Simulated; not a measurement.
**Si: freezing in a mode**

The task, for Si: trace the energy along mode 4.

Program: an electronic-structure code. Level of theory: DFT LDA, scalar-relativistic, plane waves, PAW. These are calculated values, not measurements.

**Experimental background.**

Raman lines of Si-III (BC8 silicon)

In Si-III, the body-centred cubic BC8 phase (space group $Ia\bar{3}$), each atom keeps four covalent neighbours in a distorted tetrahedron, and symmetry allows five Raman lines. The phase is metastable at ambient pressure, and the lines here come from material left by indentation, not from single crystals.

In nanoindented Si(100), micro-Raman spectra excited at 514.5 nm show Si-III peaks around $166$, $377$, $386$ and $438\ \mathrm{cm^{-1}}$ [1]. In micro-indented slices of lightly and heavily B-doped silicon, excited at 532 nm, peaks at $382$ and $435\ \mathrm{cm^{-1}}$ are assigned to the same phase [2]. The $382\ \mathrm{cm^{-1}}$ peak falls between the close pair of the first study and may be that pair unresolved; the upper lines differ by $3\ \mathrm{cm^{-1}}$.

Both sets of spectra also contain lines of Si-XII and Si-I [1, 2]. In the nanoindented samples the Si-I line is raised by compressive stress [1], which may also displace the Si-III lines. Against a static harmonic calculation, anharmonicity should lower the modes near $400\ \mathrm{cm^{-1}}$ by roughly a few $\mathrm{cm^{-1}}$, comparable to the differences between the two studies.

Sources

[1] "Carrier mediated reduction of stiffness in nanoindented crystalline Si(100)" (2016, arXiv:1605.03285)
[2] "Unveiling hole-facilitated amorphisation in pressure-induced phase transformation of silicon" (2024, arXiv:2412.04732)

The runs below aren't set against these values.

### Step 1. The starting structure

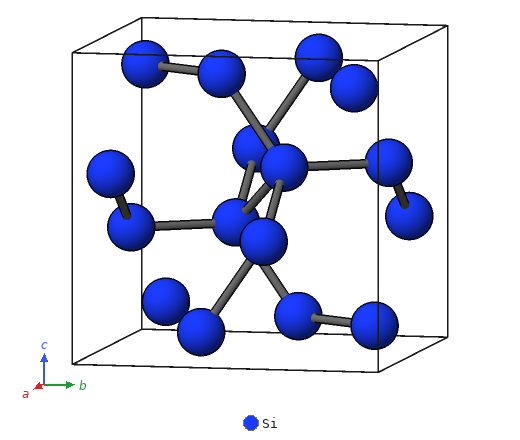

The starting structure, seen slightly off an axis (silicon blue). Atoms on the faces are drawn again on the opposite ones. The cell drawn here is the conventional one.

Coordinates:

```cif
data_structure
_symmetry_space_group_name_H-M 'P 1'
_symmetry_Int_Tables_number 1
_cell_length_a 5.6875
_cell_length_b 5.6875
_cell_length_c 5.6875
_cell_angle_alpha 109.471
_cell_angle_beta 109.471
_cell_angle_gamma 109.471
_cell_volume 141.63
loop_
_atom_site_label
_atom_site_type_symbol
_atom_site_fract_x
_atom_site_fract_y
_atom_site_fract_z
_atom_site_occupancy
Si1 Si 0.20448 0.20448 0.20448 1
Si2 Si 0.50000 0.00000 0.29552 1
Si3 Si 0.29552 0.50000 0.00000 1
Si4 Si 0.00000 0.29552 0.50000 1
Si5 Si 0.79552 0.79552 0.79552 1
Si6 Si 0.50000 0.00000 0.70448 1
Si7 Si 0.70448 0.50000 0.00000 1
Si8 Si 0.00000 0.70448 0.50000 1
```

It is the result of an earlier relaxation at this level (volume 17.70 Å³/atom; gap on the mesh: none (metal)).

### Step 2. The reference cell

The reference gives a free energy of -4868.2178 eV, pressure 0.00 GPa, largest force 0.003 eV/Å and gap on the mesh none (metal). It was computed beforehand with the settings of the runs below.

### Step 3. Setting up freezing in a mode

Mode 4 of the phonon run on this cell, counted from the lowest, is frozen in: each atom moves by x times its row below, so x is the largest displacement.

```
atom      ux      uy      uz
 Si1   0.170   0.177  -0.124
 Si2  -0.187  -0.160  -0.535
 Si3  -0.489   0.489   0.023
 Si4  -0.132   0.152  -0.682
 Si5   0.318  -0.630   0.545
 Si6   0.620  -0.329   0.114
 Si7   0.000   0.000   1.000
 Si8  -0.302   0.301  -0.341
```

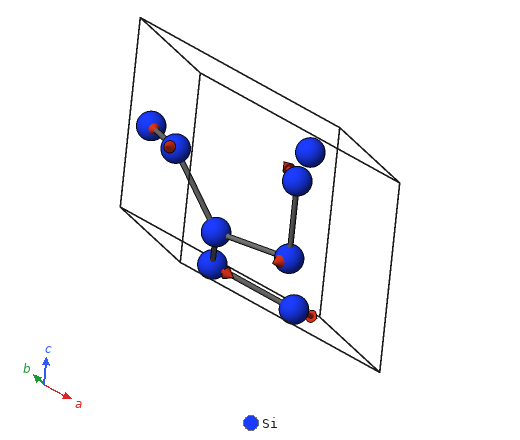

The mode's pattern as arrows, enlarged. Each atom of the cell is drawn once.

### Step 4. At x = -0.300 Å

Input file input.yaml:

```yaml
crystal:
  lattice:
    - [-3.2836945433, 3.2836945433, 3.2836945433]
    - [3.2836945433, -3.2836945433, 3.2836945433]
    - [3.2836945433, 3.2836945433, -3.2836945433]
  atoms:
    - { symbol: Si, position: [0.2020824632, 0.2023783608, 0.1886420047] }
    - { symbol: Si, position: [0.5317463414, 0.0329704025, 0.3113425117] }
    - { symbol: Si, position: [0.2721639968, 0.5212849167, 0.0] }
    - { symbol: Si, position: [0.0241977808, 0.3326833598, 0.4990718366] }
    - { symbol: Si, position: [0.7993833926, 0.7560617283, 0.8097465505] }
    - { symbol: Si, position: [0.5098135694, -0.0335239684, 0.6911812229] }
    - { symbol: Si, position: [0.6588034547, 0.4543197462, 0.0] }
    - { symbol: Si, position: [0.001809001, 0.7338254541, 0.5000158736] }
basis:
  ecutwfc: 420
kpoints:
  mp_grid: { grid: [8, 8, 8] }
hamiltonian:
  xc: lda
scf:
  occupations: { method: gaussian, width: 0.15 }
output:
  forces: true
  stress: true
  eigenvalues: true
```

Run with:

```
$ dft run input.yaml --threads 2 --pin off --max-ram 5120MiB --backend cpu --events-out ev --progress --plain --runs-dir out
```

Log, cut to the lines that bear on the results:

```text
Warning: RAYON_NUM_THREADS=2 ignored (pool sized by the plan → 2); use --threads N
[...]
Pseudopotentials: kind: paw
Pseudopotential: Si, paw, valence charge 4, recommended cutoff 420 eV (normal), Si.paw
Functional definition: SPW92
[...]
Crystal: 8 atoms, lattice volume = 141.628 Å³
Basis set: ecut = 420 eV, 2779 PW (Γ)
Bands: 24, of which v1, the nominal top of the filled ones, is band 16 counted from 1 (15 counted from 0)
Symmetry: 1 space group operations
Space group: P1 (ITA 1), of the structure as read, at distance tolerance 5.2e-5 Å
k-points: 260 of 512 (time reversal used)
[...]
SCF iter   1: F=—  HF=-4867.809587 eV  |F-HF|=—  |Δ(HF+E_count)|=         —  Δρ=4.12e-3  dr2=2.02e-2  ethr=1.77e-3  ⟨swp⟩=6.9  Hψ=36069  notcnv=0
[...]
SCF iter   6: F=-4867.803934 eV  HF=-4867.803934 eV  |F-HF|=2.29e-9  |Δ(HF+E_count)|=   1.29e-8  Δρ=1.56e-6  dr2=5.69e-9  ethr=3.13e-10  ⟨swp⟩=9.3  Hψ=29070  notcnv=0
[...]
SCF converged after 6 iterations
Free energy (F): -4867.803934 eV
[...]
E sigma→0 (E₀):  -4867.798008 eV
Entropy (-TS):   -0.011852 eV (-1.481 meV/atom)
Fermi energy:    7.737819 eV
[...]
--- Forces (eV/Å), atoms counted from 1 ---
  atom   1  Si     0.05263357     0.09623924    -0.13523087
  atom   2  Si    -0.13188152    -0.08119152    -0.50723818
  atom   3  Si    -0.35578725     0.34074094     0.06174529
  atom   4  Si    -0.11531927     0.20140347    -0.43664542
  atom   5  Si     0.10336820    -0.38042745     0.52701181
  atom   6  Si     0.47401862    -0.30448343     0.07743724
  atom   7  Si     0.02201267     0.15500962     0.59593530
  atom   8  Si    -0.04905462    -0.02727300    -0.18301616
[...]
--- Stress (GPa, compression-positive) ---
       -1.269311       0.950177      -0.446339
        0.950177      -1.207773       0.405109
       -0.446339       0.405109      -1.375208
  P = ⅓ Tr σ = -1.2841 GPa (-12.841 kbar)
--- Band table (eV; the first three rows and the last of 260) ---
  k-point 0: bands = ["-5.1711", "-0.6047", "-0.3265", "-0.2256", "-0.2070", "1.1100", "1.1273", "1.2853", "2.6349", "2.6660", "3.4166", "3.4303", "3.6077", "6.3587", "6.3974", "6.9807", "9.1711", "9.3191", "9.3788", "11.4981", "11.6388", "11.7850", "13.0290", "13.0995"]
[...]
```

Wall time 1.8 min (2 threads of AMD EPYC (Zen 3), shared host); peak memory 0.91 GiB.

### Step 5. x = 0.225 Å

Input file input.yaml:

```yaml
crystal:
  lattice:
    - [-3.2836945433, 3.2836945433, 3.2836945433]
    - [3.2836945433, -3.2836945433, 3.2836945433]
    - [3.2836945433, 3.2836945433, -3.2836945433]
  atoms:
    - { symbol: Si, position: [0.2062846425, 0.2060627193, 0.2163649864] }
    - { symbol: Si, position: [0.476190244, -0.0247278019, 0.2836466264] }
    - { symbol: Si, position: [0.3130305125, 0.4840363125, 0.0] }
    - { symbol: Si, position: [-0.0181483356, 0.2676409903, 0.5006961226] }
    - { symbol: Si, position: [0.7926159656, 0.8251072139, 0.7848435972] }
    - { symbol: Si, position: [0.4926398229, 0.0251429763, 0.7144605727] }
    - { symbol: Si, position: [0.7387438988, 0.5342601903, 0.0] }
    - { symbol: Si, position: [-0.0013567507, 0.6824773993, 0.4999880948] }
basis:
  ecutwfc: 420
kpoints:
  mp_grid: { grid: [8, 8, 8] }
hamiltonian:
  xc: lda
scf:
  occupations: { method: gaussian, width: 0.15 }
output:
  forces: true
  stress: true
  eigenvalues: true
```

Run with:

```
$ dft run input.yaml --threads 2 --pin off --max-ram 5120MiB --backend cpu --events-out ev --progress --plain --runs-dir out
```

Log, cut to the lines that bear on the results:

```text
Warning: RAYON_NUM_THREADS=2 ignored (pool sized by the plan → 2); use --threads N
[...]
[... 3 set-up lines as earlier in the session ...]
[...]
Crystal: 8 atoms, lattice volume = 141.628 Å³
Basis set: ecut = 420 eV, 2779 PW (Γ)
Bands: 24, of which v1, the nominal top of the filled ones, is band 16 counted from 1 (15 counted from 0)
[... 2 set-up lines as earlier in the session ...]
k-points: 260 of 512 (time reversal used)
[...]
SCF iter   1: F=—  HF=-4867.972270 eV  |F-HF|=—  |Δ(HF+E_count)|=         —  Δρ=4.10e-3  dr2=2.05e-2  ethr=1.77e-3  ⟨swp⟩=6.9  Hψ=36245  notcnv=0
[...]
SCF iter   6: F=-4867.966616 eV  HF=-4867.966616 eV  |F-HF|=1.35e-9  |Δ(HF+E_count)|=   1.40e-8  Δρ=1.05e-6  dr2=2.86e-9  ethr=3.13e-10  ⟨swp⟩=9.2  Hψ=29313  notcnv=0
[...]
SCF converged after 6 iterations
Free energy (F): -4867.966616 eV
[...]
E sigma→0 (E₀):  -4867.960484 eV
Entropy (-TS):   -0.012264 eV (-1.533 meV/atom)
Fermi energy:    7.724009 eV
[...]
--- Forces (eV/Å), atoms counted from 1 ---
  atom   1  Si    -0.12653016    -0.11185181     0.04795172
  atom   2  Si     0.10217361     0.09733488     0.21346907
  atom   3  Si     0.24698012    -0.24677583     0.01777925
  atom   4  Si     0.05138560    -0.02435660     0.36830912
  atom   5  Si    -0.25048162     0.36778771    -0.22189977
  atom   6  Si    -0.31547243     0.13325154    -0.07964716
  atom   7  Si     0.00494127     0.08368737    -0.60131620
  atom   8  Si     0.28701104    -0.29908794     0.25534944
[...]
--- Stress (GPa, compression-positive) ---
       -0.805105      -0.785295       0.438032
       -0.785295      -0.647896      -0.431019
        0.438032      -0.431019      -0.741677
  P = ⅓ Tr σ = -0.7316 GPa (-7.316 kbar)
--- Band table (eV; the first three rows and the last of 260) ---
[... band rows left out ...]
[...]
```

Run time: 96 s. Hardware: 2 threads of AMD EPYC (Zen 3), shared host; peak memory 0.91 GiB.

### Step 6. Point x = -0.150 Å

Input file input.yaml:

```yaml
crystal:
  lattice:
    - [-3.2836945433, 3.2836945433, 3.2836945433]
    - [3.2836945433, -3.2836945433, 3.2836945433]
    - [3.2836945433, 3.2836945433, -3.2836945433]
  atoms:
    - { symbol: Si, position: [0.2032830858, 0.2034310347, 0.1965628566] }
    - { symbol: Si, position: [0.5158731707, 0.0164852012, 0.3034294016] }
    - { symbol: Si, position: [0.2838401441, 0.5106424584, 0.0] }
    - { symbol: Si, position: [0.0120988904, 0.3140998256, 0.4995359183] }
    - { symbol: Si, position: [0.7974498421, 0.7757890099, 0.802631421] }
    - { symbol: Si, position: [0.5049067847, -0.0167619842, 0.6978324657] }
    - { symbol: Si, position: [0.6816435816, 0.4771598731, 0.0] }
    - { symbol: Si, position: [0.0009045005, 0.7191545813, 0.5000079368] }
basis:
  ecutwfc: 420
kpoints:
  mp_grid: { grid: [8, 8, 8] }
hamiltonian:
  xc: lda
scf:
  occupations: { method: gaussian, width: 0.15 }
output:
  forces: true
  stress: true
  eigenvalues: true
```

Run with:

```
$ dft run input.yaml --threads 2 --pin off --max-ram 5120MiB --backend cpu --events-out ev --progress --plain --runs-dir out
```

Log, cut to the lines that bear on the results:

```text
[...]
SCF converged after 6 iterations
Free energy (F): -4868.111271 eV
[...]
E sigma→0 (E₀):  -4868.105264 eV
Entropy (-TS):   -0.012013 eV (-1.502 meV/atom)
Fermi energy:    7.714797 eV
[...]
--- Forces (eV/Å), atoms counted from 1 ---
  atom   1  Si     0.04560243     0.05558380    -0.05422995
  atom   2  Si    -0.06788557    -0.05024108    -0.22643736
  atom   3  Si    -0.17932832     0.17712049     0.01954061
  atom   4  Si    -0.05651254     0.08181500    -0.23938895
  atom   5  Si     0.07926444    -0.21157456     0.23333277
  atom   6  Si     0.23449821    -0.13900397     0.03643452
  atom   7  Si     0.00315136     0.04372181     0.33225319
  atom   8  Si    -0.05879721     0.04259025    -0.10150462
[...]
--- Stress (GPa, compression-positive) ---
       -0.348079       0.534851      -0.250021
        0.534851      -0.323923       0.239149
       -0.250021       0.239149      -0.355053
  P = ⅓ Tr σ = -0.3424 GPa (-3.424 kbar)
--- Band table (eV; the first three rows and the last of 260) ---
  k-point 0: bands = ["-5.1798", "-0.6634", "-0.3216", "-0.2868", "-0.2794", "1.1576", "1.1622", "1.2184", "2.6171", "2.6244", "3.4459", "3.4618", "3.5588", "6.2668", "6.2773", "6.9114", "9.3439", "9.3887", "9.4130", "11.4618", "11.5289", "11.5762", "13.1160", "13.1340"]
[...]
```

Run time: 1.8 min. Hardware: 2 threads of AMD EPYC (Zen 3), shared host; peak memory 0.91 GiB.

(Part 1 of 2 ends here.)
